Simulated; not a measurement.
# Field-gradient calculation of SnSe

SnSe (R-3m, 2 atoms in the cell), computed with DFT, PBE, PAW with the program's default frozen-core files, scalar-relativistic, no spin polarisation.

The structure derives from an entry of the Crystallography Open Database. It belongs to a series of runs on one base structure; here: equal xy, yz and zx shear strains of -3 %, PAW files. Figures and captions count atoms from 1; the log counts them from 0 in places.

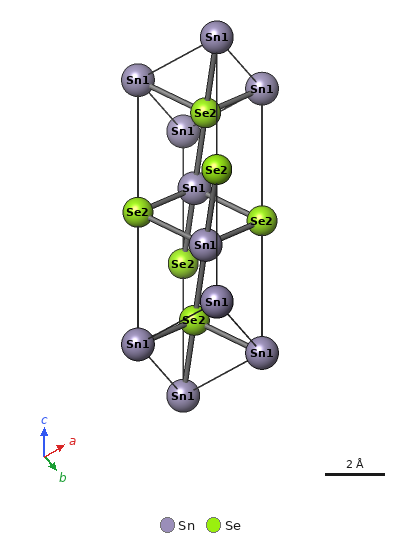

*The input geometry (ball-and-stick view of the cell 3 times as large as that of the calculation, set on its symmetry axes, seen at an oblique angle; atoms are numbered from 1 in the order of the input).*

## Input
```yaml
crystal:
  lattice:
    - [-0.0903, 2.96485, 2.96485]
    - [2.96485, -0.0903, 2.96485]
    - [2.96485, 2.96485, -0.0903]
  atoms:
    - { symbol: Sn, position: [0.0, 0.0, 0.0] }
    - { symbol: Se, position: [0.5, 0.5, 0.5] }
kpoints:
  mp_grid: { grid: [9, 9, 9] }
scf:
  occupations: { method: fermi_dirac, width: 0.02 }
hamiltonian:
  xc: pbe
  pseudopotentials: { kind: paw }
output:
  forces: true
  stress: true
  eigenvalues: true
  efg: { contact_densities: true }
```

Run as:
```bash
dft run input.yaml --threads 1 --pin off --max-ram 3072MiB --backend cpu --events-out ev --progress --plain --runs-dir out
```

## Log
```
Sn: output.efg is read without spin–orbit coupling, which moves field gradients at and beside such atoms by some per cent and up to a factor of two; PAW files take it under magnetization.noncollinear and magnetization.spin_orbit
Engine: dft, aarch64-unknown-linux-gnu
Pseudopotentials: kind: paw
Pseudopotential: Sn, paw, valence charge 14, recommended cutoff 420 eV (normal), Sn.paw
Pseudopotential: Se, paw, valence charge 16, recommended cutoff 420 eV (normal), Se.paw
Functional definition: PBE
  parameter kappa = 0.804
  parameter beta = 0.06672455060314922
  exchange = pbe_x(kappa = kappa, mu = beta*pi^2/3)
  correlation = pbe_c(beta = beta)
Crystal: 2 atoms, lattice volume = 54.505 Å³
Basis set: ecut = 420 eV, 1043 PW (Γ), exchange–correlation on 60×60×60 points (8 copies of the dense FFT grid, shifted against one another)
Bands: 19, of which v1, the nominal top of the filled ones, is band 15 counted from 1 (14 counted from 0)
Symmetry: 12 space group operations
Space group: R-3m (ITA 166), of the structure as read, at distance tolerance 3.8e-5 Å
k-points: 85 of 729
Non-local potential: Sn, projectors of the file, l = 0: 2, l = 1: 2, l = 2: 2, l = 3: 2
Non-local potential: Se, projectors of the file, l = 0: 2, l = 1: 2, l = 2: 3, l = 3: 1
PAW form: soft (Blöchl's): semilocal exchange-correlation on the pseudo side does not see the compensation charge
PAW one-centre angular grid: Sn, 590 points (default); XC on 64 Gauss nodes
PAW one-centre angular grid: Se, 590 points (default); XC on 64 Gauss nodes
Initial density: superposition of atomic densities (neutral atoms: chi_scale 0, normalization atom), corrected by the library's trained network
Initial wavefunctions: pseudopotential atomic-orbital guess
Functional: x = pbe(κ = 0.804, μ = 0.2195149727645171), c = pbe(β = 0.06672455060314922)
SCF iter   1: F=—  HF=-11494.149109 eV  |F-HF|=—  |Δ(HF+E_count)|=         —  Δρ=6.56e-4  dr2=2.11e-4  ethr=1.77e-3  ⟨swp⟩=6.1  Hψ=8089  notcnv=0
preconditioner: auto → none  [insulator: Δε(μ)=0.341 eV  Ē_g=17.398 eV  σ=0.020 eV  W_gap=1.00  n_scr=14 (ndim 8)  ℏωp=22.5 eV  f_vac=0.014  D(μ)=0.00/eV (n_scr^D=0)  ε∞_Penn≈2.7]
SCF iter   2: F=—  HF=-11494.148161 eV  |F-HF|=—  |Δ(HF+E_count)|=   9.48e-4  Δρ=4.32e-4  dr2=6.23e-5  ethr=7.05e-7  ⟨swp⟩=2.8  Hψ=3802  notcnv=0
SCF iter   3: F=—  HF=-11494.148172 eV  |F-HF|=—  |Δ(HF+E_count)|=   1.11e-5  Δρ=1.82e-4  dr2=1.13e-5  ethr=2.08e-7  ⟨swp⟩=2.0  Hψ=2890  notcnv=0
SCF iter   4: F=—  HF=-11494.148187 eV  |F-HF|=—  |Δ(HF+E_count)|=   1.47e-5  Δρ=5.70e-5  dr2=1.57e-6  ethr=3.77e-8  ⟨swp⟩=2.0  Hψ=2463  notcnv=0
SCF iter   5: F=—  HF=-11494.148188 eV  |F-HF|=—  |Δ(HF+E_count)|=   1.32e-6  Δρ=3.05e-5  dr2=5.25e-7  ethr=5.23e-9  ⟨swp⟩=2.0  Hψ=1957  notcnv=0
SCF iter   6: F=-11494.148188 eV  HF=-11494.148188 eV  |F-HF|=6.88e-9  |Δ(HF+E_count)|=   1.95e-7  Δρ=3.78e-6  dr2=6.61e-9  ethr=3.33e-10  ⟨swp⟩=3.0  Hψ=6827  notcnv=0
SCF 1 converged in 6 iterations: F = -11494.148188 eV  dr2 = 6.61e-9
  greatest PAW one-centre occupation: 1.000 electrons in one spin orbital (limit 2), on the Se atom at site 1 (counted from 0), in its partial waves of l = 2
SCF converged after 6 iterations
Free energy (F): -11494.148188 eV
Harris-Foulkes:  -11494.148188 eV  (|F-HF|=6.88e-9)
Internal energy: -11494.148186 eV  (E = F + TS)
E sigma→0 (E₀):  -11494.148187 eV
Entropy (-TS):   -0.000002 eV (-0.001 meV/atom)
Fermi energy:    9.277307 eV
--- Per-component energies (eV) ---
  E_band       = -475.959031
  E_kinetic    = 303.227612
  E_local      = -3322.019009  (includes V_loc(G=0)·N_el)
  E_nonlocal   = -628.565011
  E_hartree    = 1748.305662
  E_xc         = -487.657461
  E_vxc        = -194.908137  (∫ρ·V_xc dr)
  E_paw        = -6043.879415  (= ΣΔE_a)
  E_vpaw       = -130.299899  (= ΣTr[D̂ρ^β])
  E_aug_tail   = -0.000593  (compensation charges beyond the density's cutoff)
  E_ewald      = -3063.559971
  E_smearing   = -0.000002  (= −TS)
  E_closure    = -0.000000  (closes the sum)
  Σ components = -11494.148188   (vs F -11494.148188, Δ=0.00e0)
--- Forces (eV/Å), atoms counted from 1 ---
  atom   1  Sn    -0.00000000    -0.00000000    -0.00000000
  atom   2  Se     0.00000000    -0.00000000    -0.00000000
  max |Σ_I F_I| component: 4.47e-30 eV/Å
--- Stress (GPa, compression-positive) ---
        1.030458       0.523192       0.523192
        0.523192       1.030458       0.523192
        0.523192       0.523192       1.030458
  P = ⅓ Tr σ = 1.0305 GPa (10.305 kbar)
--- PAW observables at the nuclei: V_zz in 10²¹ V/m², potentials from the cell's mean, atoms counted from 1 ---
  atom   1  Sn V_zz =    +0.179010   η = 0.0000   by run symmetry: allowed
            electrostatic potential = -8171.474064 V   contact ρ = 1236486.501830 e/Å³
  atom   2  Se V_zz =    -2.107555   η = 0.0000   by run symmetry: allowed
            electrostatic potential = -4711.502197 V   contact ρ = 262889.597916 e/Å³
--- Band table (eV; the first three rows and the last of 85) ---
  k-point 0: bands = ["-38.5767", "-38.5767", "-38.5693", "-38.5693", "-38.5656", "-12.5259", "-12.5259", "-12.5251", "-12.5184", "-12.5184", "-4.7749", "4.0069", "6.7856", "6.7856", "7.1473", "13.3520", "13.4519", "13.4519", "14.7643"]
  k-point 1: bands = ["-38.5767", "-38.5767", "-38.5693", "-38.5693", "-38.5656", "-12.5265", "-12.5257", "-12.5238", "-12.5188", "-12.5176", "-4.6899", "3.5174", "6.8109", "7.0789", "7.2600", "12.6626", "12.8410", "12.8596", "14.9107"]
  k-point 2: bands = ["-38.5767", "-38.5767", "-38.5693", "-38.5692", "-38.5656", "-12.5284", "-12.5263", "-12.5202", "-12.5191", "-12.5151", "-4.4548", "2.5585", "6.8886", "7.1469", "7.9294", "11.5220", "11.7996", "11.9026", "15.1429"]
  k-point 84: bands = ["-38.5767", "-38.5767", "-38.5691", "-38.5691", "-38.5656", "-12.5297", "-12.5270", "-12.5232", "-12.5105", "-12.5096", "-3.7488", "1.3239", "6.1841", "6.8290", "8.4296", "9.5887", "10.4325", "11.5704", "17.0098"]
```

## Key numbers

| quantity | value |
| --- | --- |
| outcome | converged |
| space group (tolerance 0.01 Å) | R-3m (166) |
| electrons treated | 30 |
| free energy | −11494.1482 eV |
| Fermi energy | 9.277 eV |
| pressure | 1.03 GPa |
| field gradient V_zz (10²¹ V/m²) | Sn 0.18, Se −2.11 |
| largest force (length of the vector) | under 0.001 eV/Å |
| hardware | 1 thread of Arm Neoverse V1, 112 GiB of memory available, shared host |
| wall time | 7.9 s |
| peak memory | 0.42 GiB |

## Notes

Warnings of the run: the field gradients leave out spin–orbit coupling.
